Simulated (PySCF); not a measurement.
# C₆H₅O−: a look at the electrons

For C₆H₅O−, the scripts below analyse its density (charges, bond critical points, surface potential), measure its response to a uniform field and compute its lowest excited states.

Computed with PySCF 2.14.0. Level: levels as typed in each script, gas phase, geometry from GFN2-xTB.

### Step 1. Where the work starts

SMILES `[O-]c1ccccc1`, 12 atoms, charge -1, spin multiplicity 1.

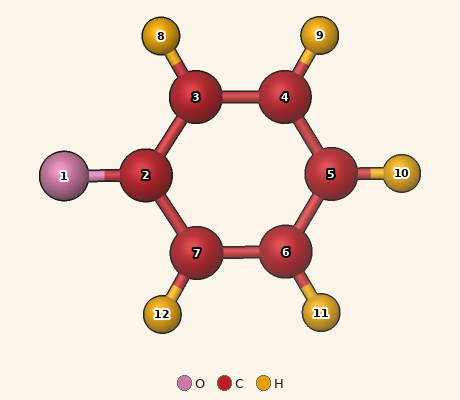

The geometry (oxygen pink, carbon red, hydrogen amber); atoms are numbered from 1 in the order of the file.

As a file:

```
O     2.32393    0.00004    0.00000
C     1.06266   -0.00001    0.00000
C     0.28437   -1.20238    0.00000
C    -1.08794   -1.19248    0.00000
C    -1.80183   -0.00001    0.00000
C    -1.08799    1.19243    0.00000
C     0.28431    1.20239    0.00000
H     0.81944   -2.14719    0.00000
H    -1.63223   -2.13651    0.00000
H    -2.88713    0.00003    0.00000
H    -1.63233    2.13644    0.00000
H     0.81935    2.14722    0.00000
```

### Step 2. Density, bond paths and surface potential (B3LYP/6-31+g*)

Contents of input.py:

```python
import numpy as np
from pyscf import gto, scf, dft
from pyscf.scf import atom_ks, atom_hf
from scipy.linalg import block_diag

def solve(mol, dm0=None, hcore=None):
    mf = (dft.UKS if mol.spin else dft.RKS)(mol, xc='b3lyp')
    mf.grids.level = 3
    mf = mf.density_fit(auxbasis='def2-universal-jkfit')
    mf.conv_tol, mf.max_cycle = 1e-8, 80
    if hcore is not None:
        mf.get_hcore = lambda *args: hcore
    mf.kernel(dm0)
    if not mf.converged:
        mf = mf.newton().run(mf.mo_coeff, mf.mo_occ, max_cycle=30)
    assert mf.converged, 'SCF not converged'
    return mf

mol = gto.M(atom='''
O      2.32393     0.00004     0.00000
C      1.06266    -0.00001     0.00000
C      0.28437    -1.20238     0.00000
C     -1.08794    -1.19248     0.00000
C     -1.80183    -0.00001     0.00000
C     -1.08799     1.19243     0.00000
C      0.28431     1.20239     0.00000
H      0.81944    -2.14719     0.00000
H     -1.63223    -2.13651     0.00000
H     -2.88713     0.00003     0.00000
H     -1.63233     2.13644     0.00000
H      0.81935     2.14722     0.00000
''', basis='6-31+g*', charge=-1, spin=0, verbose=4)
mf = solve(mol)
mf.analyze()
# spherically averaged free atoms, for the promolecule
atm = atom_ks.get_atm_nrks(mol, xc='b3lyp')
pro = block_diag(*[(atm[a[0]][2] * atm[a[0]][3]) @ atm[a[0]][2].T for a in mol._atom])
np.savez('result.npz', e=mf.e_tot, c=mf.mo_coeff, occ=mf.mo_occ, eps=mf.mo_energy, pro=pro, dip=mf.dip_moment(verbose=0), s2=mf.spin_square()[0])
```

The run is started by

```sh
> OMP_NUM_THREADS=1 python input.py
```

Log:

```text
[ENV] PYSCF_TMPDIR <dir>
[ENV] PYSCF_MAX_MEMORY 1375
[INPUT] verbose = 4
[INPUT] num. atoms = 12
[INPUT] num. electrons = 50
[INPUT] charge = -1
[INPUT] spin (= nelec alpha-beta = 2S) = 0
[INPUT] symmetry False subgroup None
[INPUT] Mole.unit = angstrom
[INPUT] Symbol           X                Y                Z      unit          X                Y                Z       unit  Magmom
[INPUT]  1 O      2.323930000000   0.000040000000   0.000000000000 AA    4.391591232660   0.000075589045   0.000000000000 Bohr   0.0
[INPUT]  2 C      1.062660000000  -0.000010000000   0.000000000000 AA    2.008136363530  -0.000018897261   0.000000000000 Bohr   0.0
[INPUT]  3 C      0.284370000000  -1.202380000000   0.000000000000 AA    0.537381418043  -2.272168897655   0.000000000000 Bohr   0.0
[INPUT]  4 C     -1.087940000000  -1.192480000000   0.000000000000 AA   -2.055908639959  -2.253460609021   0.000000000000 Bohr   0.0
[INPUT]  5 C     -1.801830000000  -0.000010000000   0.000000000000 AA   -3.404965223025  -0.000018897261   0.000000000000 Bohr   0.0
[INPUT]  6 C     -1.087990000000   1.192430000000   0.000000000000 AA   -2.056003126266   2.253366122715   0.000000000000 Bohr   0.0
[INPUT]  7 C      0.284310000000   1.202390000000   0.000000000000 AA    0.537268034475   2.272187794916   0.000000000000 Bohr   0.0
[INPUT]  8 H      0.819440000000  -2.147190000000   0.000000000000 AA    1.548517175514  -4.057601037405   0.000000000000 Bohr   0.0
[INPUT]  9 H     -1.632230000000  -2.136510000000   0.000000000000 AA   -3.084467672299  -4.037418762395   0.000000000000 Bohr   0.0
[INPUT] 10 H     -2.887130000000   0.000030000000   0.000000000000 AA   -5.455884986016   0.000056691784   0.000000000000 Bohr   0.0
[INPUT] 11 H     -1.632330000000   2.136440000000   0.000000000000 AA   -3.084656644911   4.037286481566   0.000000000000 Bohr   0.0
[INPUT] 12 H      0.819350000000   2.147220000000   0.000000000000 AA    1.548347100162   4.057657729189   0.000000000000 Bohr   0.0

nuclear repulsion = 261.611921570105
number of shells = 66
number of NR pGTOs = 237
number of NR cGTOs = 136
basis = 6-31+g*
ecp = {}

******** <class 'pyscf.df.df_jk.DFRKS'> ********
method = DFRKS
initial guess = minao
damping factor = 0
level_shift factor = 0
DIIS = <class 'pyscf.scf.diis.CDIIS'>
diis_start_cycle = 1
diis_space = 8
diis_damp = 0
SCF conv_tol = 1e-08
SCF conv_tol_grad = None
SCF max_cycles = 80
direct_scf = False
XC library pyscf.dft.libxc version 7.0.0
    S. Lehtola, C. Steigemann, M. J.T. Oliveira, and M. A.L. Marques.,  SoftwareX 7, 1–5 (2018)
XC functionals = b3lyp
    P. J. Stephens, F. J. Devlin, C. F. Chabalowski, and M. J. Frisch.,  J. Phys. Chem. 98, 11623 (1994)
radial grids:
    Treutler-Ahlrichs [JCP 102, 346 (1995); DOI:10.1063/1.469408] (M4) radial grids

becke partition: Becke, JCP 88, 2547 (1988); DOI:10.1063/1.454033
pruning grids: <function nwchem_prune at 0xf1ad579c7600>
grids dens level: 3
symmetrized grids: False
atomic radii adjust function: <function treutler_atomic_radii_adjust at 0xf1ad579fc540>
small_rho_cutoff = 0
Set gradient conv threshold to 0.0001
Initial guess from minao.
tot grids = 147832
******** <class 'pyscf.df.df.DF'> ********
auxbasis = def2-universal-jkfit
init E= -307.959830746968
  HOMO = -0.260416667932234  LUMO = -0.0847062705221004  gap/eV = 4.78132
cycle= 1 E= -306.704498355653  delta_E= 1.26  |g|= 0.914  |ddm|= 10.6
  HOMO = 0.138814231761543  LUMO = 0.148779126500326  gap/eV = 0.27116
cycle= 2 E= -301.799115603724  delta_E= 4.91  |g|= 3.02  |ddm|=  733
  HOMO = -0.0453425174600133  LUMO = 0.12617584585719  gap/eV = 4.66725
cycle= 3 E= -306.756671328042  delta_E= -4.96  |g|= 0.686  |ddm|=  732
  HOMO = -0.0415703671705434  LUMO = 0.124643449996015  gap/eV = 4.52291
cycle= 4 E= -306.89332149841  delta_E= -0.137  |g|= 0.266  |ddm|= 4.84
  HOMO = -0.00653247262516476  LUMO = 0.126708351919832  gap/eV = 3.62567
cycle= 5 E= -306.910151530101  delta_E= -0.0168  |g|= 0.114  |ddm|=  4.6
  HOMO = -0.00437371746720139  LUMO = 0.128813194360923  gap/eV = 3.62420
cycle= 6 E= -306.912579210044  delta_E= -0.00243  |g|= 0.052  |ddm|= 0.602
  HOMO = -0.00709066615720211  LUMO = 0.130566588587286  gap/eV = 3.74584
cycle= 7 E= -306.913283719393  delta_E= -0.000705  |g|= 0.00961  |ddm|= 0.376
  HOMO = -0.00736113855364451  LUMO = 0.130475884944789  gap/eV = 3.75074
cycle= 8 E= -306.913299637975  delta_E= -1.59e-05  |g|= 0.00337  |ddm|= 0.0921
  HOMO = -0.00776390212561129  LUMO = 0.130339962858022  gap/eV = 3.75800
cycle= 9 E= -306.913302498963  delta_E= -2.86e-06  |g|= 0.000739  |ddm|= 0.0468
  HOMO = -0.00777191773985253  LUMO = 0.130363721176578  gap/eV = 3.75886
cycle= 10 E= -306.913302640184  delta_E= -1.41e-07  |g|= 0.000143  |ddm|= 0.0159
  HOMO = -0.00777903297886429  LUMO = 0.130368179122788  gap/eV = 3.75918
cycle= 11 E= -306.913302645333  delta_E= -5.15e-09  |g|= 4.67e-05  |ddm|= 0.00413
  HOMO = -0.00777781255605747  LUMO = 0.130368475490638  gap/eV = 3.75915
Extra cycle  E= -306.913302644969  delta_E= 3.64e-10  |g|= 5.98e-05  |ddm|= 0.000868
converged SCF energy = -306.913302644969
**** SCF Summaries ****
Total Energy =                        -306.913302644969349
Nuclear Repulsion Energy =             261.611921570105437
One-electron Energy =                 -942.682646118223602
Two-electron Energy =                  374.157421903148872
Two-electron Coulomb Energy =          417.441854913455586
DFT Exchange-Correlation Energy =      -43.284433010306728
HOMO-LUMO gap [eV] =                     3.759151971268749
**** MO energy ****
MO #1   energy= -18.8956337953522  occ= 2
MO #2   energy= -10.0472872974725  occ= 2
MO #3   energy= -10.0189876909754  occ= 2
MO #4   energy= -10.0189733482801  occ= 2
MO #5   energy= -10.004053239415   occ= 2
MO #6   energy= -9.99317638404224  occ= 2
MO #7   energy= -9.99316996378004  occ= 2
MO #8   energy= -0.793847740511385 occ= 2
MO #9   energy= -0.669290811149304 occ= 2
MO #10  energy= -0.574826937015231 occ= 2
MO #11  energy= -0.539296640761947 occ= 2
MO #12  energy= -0.429438584016125 occ= 2
MO #13  energy= -0.409538656094393 occ= 2
MO #14  energy= -0.337645614917963 occ= 2
MO #15  energy= -0.281375529965575 occ= 2
MO #16  energy= -0.280144849107646 occ= 2
MO #17  energy= -0.250582702738852 occ= 2
MO #18  energy= -0.222707310944459 occ= 2
MO #19  energy= -0.208710189294122 occ= 2
MO #20  energy= -0.18143087909046  occ= 2
MO #21  energy= -0.174471462421092 occ= 2
MO #22  energy= -0.139798838487067 occ= 2
MO #23  energy= -0.0859709937036954 occ= 2
MO #24  energy= -0.0383242785549629 occ= 2
MO #25  energy= -0.00777781255605747 occ= 2
MO #26  energy= 0.130368475490638  occ= 0
MO #27  energy= 0.14271069963766   occ= 0
MO #28  energy= 0.153237140930164  occ= 0
MO #29  energy= 0.160078587274351  occ= 0
MO #30  energy= 0.173213877887744  occ= 0
MO #31  energy= 0.175879449402317  occ= 0
MO #32  energy= 0.185523505225994  occ= 0
MO #33  energy= 0.19596303364838   occ= 0
MO #34  energy= 0.199146337960366  occ= 0
MO #35  energy= 0.217090456126889  occ= 0
MO #36  energy= 0.228266762877093  occ= 0
MO #37  energy= 0.232099113253297  occ= 0
MO #38  energy= 0.232854107613529  occ= 0
MO #39  energy= 0.26554816804313   occ= 0
MO #40  energy= 0.266076396815345  occ= 0
MO #41  energy= 0.267946651612101  occ= 0
MO #42  energy= 0.276000275500188  occ= 0
MO #43  energy= 0.277871286552909  occ= 0
MO #44  energy= 0.292266161349677  occ= 0
MO #45  energy= 0.29596001058154   occ= 0
MO #46  energy= 0.314089861654111  occ= 0
MO #47  energy= 0.317411347160998  occ= 0
MO #48  energy= 0.331964541653059  occ= 0
MO #49  energy= 0.34475422758581   occ= 0
MO #50  energy= 0.34821648912522   occ= 0
MO #51  energy= 0.364440217602614  occ= 0
MO #52  energy= 0.365774838374642  occ= 0
MO #53  energy= 0.370562559669606  occ= 0
MO #54  energy= 0.384751853826824  occ= 0
...
pop of  5 C 4py           0.00163
pop of  5 C 4pz           0.00197
pop of  5 C 3dxy          0.00146
pop of  5 C 3dyz          0.00036
pop of  5 C 3dz^2         0.00144
pop of  5 C 3dxz          0.00087
pop of  5 C 3dx2-y2       0.00140
pop of  6 C 1s            1.99989
pop of  6 C 2s            0.98906
pop of  6 C 3s            0.00474
pop of  6 C 4s            0.00150
pop of  6 C 2px           1.03196
pop of  6 C 2py           1.06070
pop of  6 C 2pz           1.10758
pop of  6 C 3px           0.00846
pop of  6 C 3py           0.00419
pop of  6 C 3pz           0.01095
pop of  6 C 4px           0.00314
pop of  6 C 4py           0.00231
pop of  6 C 4pz           0.00158
pop of  6 C 3dxy          0.00124
pop of  6 C 3dyz          0.00019
pop of  6 C 3dz^2         0.00131
pop of  6 C 3dxz          0.00045
pop of  6 C 3dx2-y2       0.00171
pop of  7 H 1s            0.90992
pop of  7 H 2s            0.00773
pop of  8 H 1s            0.91984
pop of  8 H 2s            0.00714
pop of  9 H 1s            0.92269
pop of  9 H 2s            0.00659
pop of  10 H 1s           0.91985
pop of  10 H 2s           0.00714
pop of  11 H 1s           0.90992
pop of  11 H 2s           0.00773
 ** Mulliken atomic charges  **
charge of    0O =     -0.68894
charge of    1C =      0.26820
charge of    2C =     -0.23094
charge of    3C =     -0.12890
charge of    4C =     -0.24105
charge of    5C =     -0.12889
charge of    6C =     -0.23094
charge of    7H =      0.08236
charge of    8H =      0.07302
charge of    9H =      0.07072
charge of   10H =      0.07301
charge of   11H =      0.08236

WARN: System has nonzero charge -1; the dipole moment is origin-dependent.
Location of origin: [0. 0. 0.]

Dipole moment(X, Y, Z, Debye): -4.66335, -0.00015,  0.00000
Spherically averaged atomic KS for {'C', 'O', 'H'}

******** <class 'pyscf.scf.atom_ks.AtomSphAverageRKS'> ********
method = AtomSphAverageRKS
initial guess = vsap
damping factor = 0
level_shift factor = 0
diis_start_cycle = 1
diis_space = 12
SCF conv_tol = 1e-09
SCF conv_tol_grad = None
SCF max_cycles = 50
direct_scf = True
direct_scf_tol = 1e-13
XC library pyscf.dft.libxc version 7.0.0
    S. Lehtola, C. Steigemann, M. J.T. Oliveira, and M. A.L. Marques.,  SoftwareX 7, 1–5 (2018)
XC functionals = b3lyp
    P. J. Stephens, F. J. Devlin, C. F. Chabalowski, and M. J. Frisch.,  J. Phys. Chem. 98, 11623 (1994)
radial grids:
    Treutler-Ahlrichs [JCP 102, 346 (1995); DOI:10.1063/1.469408] (M4) radial grids

becke partition: Becke, JCP 88, 2547 (1988); DOI:10.1063/1.454033
pruning grids: <function nwchem_prune at 0xf1ad579c7600>
grids dens level: 3
symmetrized grids: False
atomic radii adjust function: <function treutler_atomic_radii_adjust at 0xf1ad579fc540>
User specified grid scheme (100, 434)
small_rho_cutoff = 0
Set gradient conv threshold to 3.16228e-05
tot grids = 24752
init E= 186.700778637243
cycle= 1 E= 186.699999053435  delta_E= -0.00078  |g|=    0  |ddm|= 0.131
cycle= 2 E= 186.700062400413  delta_E= 6.33e-05  |g|=    0  |ddm|= 0.112
cycle= 3 E= 186.697923265723  delta_E= -0.00214  |g|=    0  |ddm|= 0.0562
cycle= 4 E= 186.697923263074  delta_E= -2.65e-09  |g|=    0  |ddm|= 0.000406
cycle= 5 E= 186.697923238952  delta_E= -2.41e-08  |g|=    0  |ddm|= 0.00019
cycle= 6 E= 186.697923238951  delta_E= -8.53e-13  |g|=    0  |ddm|= 2.94e-06
Extra cycle  E= 186.697923238951  delta_E= 8.53e-14  |g|=    0  |ddm|= 2.82e-06
Atomic HF for atom  O  converged. SCF energy = 186.697923238951

******** <class 'pyscf.scf.atom_ks.AtomSphAverageRKS'> ********
method = AtomSphAverageRKS
initial guess = vsap
damping factor = 0
level_shift factor = 0
diis_start_cycle = 1
diis_space = 12
SCF conv_tol = 1e-09
SCF conv_tol_grad = None
SCF max_cycles = 50
direct_scf = True
direct_scf_tol = 1e-13
XC library pyscf.dft.libxc version 7.0.0
    S. Lehtola, C. Steigemann, M. J.T. Oliveira, and M. A.L. Marques.,  SoftwareX 7, 1–5 (2018)
XC functionals = b3lyp
    P. J. Stephens, F. J. Devlin, C. F. Chabalowski, and M. J. Frisch.,  J. Phys. Chem. 98, 11623 (1994)
radial grids:
    Treutler-Ahlrichs [JCP 102, 346 (1995); DOI:10.1063/1.469408] (M4) radial grids

becke partition: Becke, JCP 88, 2547 (1988); DOI:10.1063/1.454033
pruning grids: <function nwchem_prune at 0xf1ad579c7600>
grids dens level: 3
symmetrized grids: False
atomic radii adjust function: <function treutler_atomic_radii_adjust at 0xf1ad579fc540>
User specified grid scheme (100, 434)
small_rho_cutoff = 0
Set gradient conv threshold to 3.16228e-05
tot grids = 24752
init E= 223.954029061368
cycle= 1 E= 223.906941587935  delta_E= -0.0471  |g|=    0  |ddm|= 0.688
cycle= 2 E= 223.894306243807  delta_E= -0.0126  |g|=    0  |ddm|= 0.52
cycle= 3 E= 223.869953261163  delta_E= -0.0244  |g|=    0  |ddm|= 0.257
cycle= 4 E= 223.869747128436  delta_E= -0.000206  |g|=    0  |ddm|= 0.0575
cycle= 5 E= 223.869474102957  delta_E= -0.000273  |g|=    0  |ddm|= 0.0287
cycle= 6 E= 223.869470918236  delta_E= -3.18e-06  |g|=    0  |ddm|= 0.00706
cycle= 7 E= 223.869466823306  delta_E= -4.09e-06  |g|=    0  |ddm|= 0.00353
cycle= 8 E= 223.86946677494  delta_E= -4.84e-08  |g|=    0  |ddm|= 0.000868
cycle= 9 E= 223.869466713008  delta_E= -6.19e-08  |g|=    0  |ddm|= 0.000434
cycle= 10 E= 223.869466712275  delta_E= -7.34e-10  |g|=    0  |ddm|= 0.000107
Extra cycle  E= 223.869466711858  delta_E= -4.17e-10  |g|=    0  |ddm|= 8.06e-05
Atomic HF for atom  C  converged. SCF energy = 223.869466711858

******** <class 'pyscf.scf.atom_ks.AtomSphAverageRKS'> ********
method = AtomSphAverageRKS
initial guess = vsap
damping factor = 0
level_shift factor = 0
diis_start_cycle = 1
diis_space = 12
SCF conv_tol = 1e-09
SCF conv_tol_grad = None
SCF max_cycles = 50
direct_scf = True
direct_scf_tol = 1e-13
XC library pyscf.dft.libxc version 7.0.0
    S. Lehtola, C. Steigemann, M. J.T. Oliveira, and M. A.L. Marques.,  SoftwareX 7, 1–5 (2018)
XC functionals = b3lyp
    P. J. Stephens, F. J. Devlin, C. F. Chabalowski, and M. J. Frisch.,  J. Phys. Chem. 98, 11623 (1994)
radial grids:
    Treutler-Ahlrichs [JCP 102, 346 (1995); DOI:10.1063/1.469408] (M4) radial grids

becke partition: Becke, JCP 88, 2547 (1988); DOI:10.1063/1.454033
pruning grids: <function nwchem_prune at 0xf1ad579c7600>
grids dens level: 3
symmetrized grids: False
atomic radii adjust function: <function treutler_atomic_radii_adjust at 0xf1ad579fc540>
User specified grid scheme (100, 434)
small_rho_cutoff = 0
Set gradient conv threshold to 3.16228e-05
tot grids = 26240
init E= 261.173852587209
cycle= 1 E= 261.168413031591  delta_E= -0.00544  |g|=    0  |ddm|= 0.156
cycle= 2 E= 261.16838792702  delta_E= -2.51e-05  |g|=    0  |ddm|= 0.0104
cycle= 3 E= 261.168387767817  delta_E= -1.59e-07  |g|=    0  |ddm|= 0.00083
cycle= 4 E= 261.168387766826  delta_E= -9.91e-10  |g|=    0  |ddm|= 6.55e-05
Extra cycle  E= 261.168387766819  delta_E= -6.2e-12  |g|=    0  |ddm|= 5.17e-06
Atomic HF for atom  H  converged. SCF energy = 261.168387766819
```

Wall time 20 s (1 thread of Arm Neoverse V2, shared host); peak memory 0.55 GiB.

The free atoms at the end serve only for the promolecule density; their printed energies are not used.

(Part 1 of 4 ends here.)
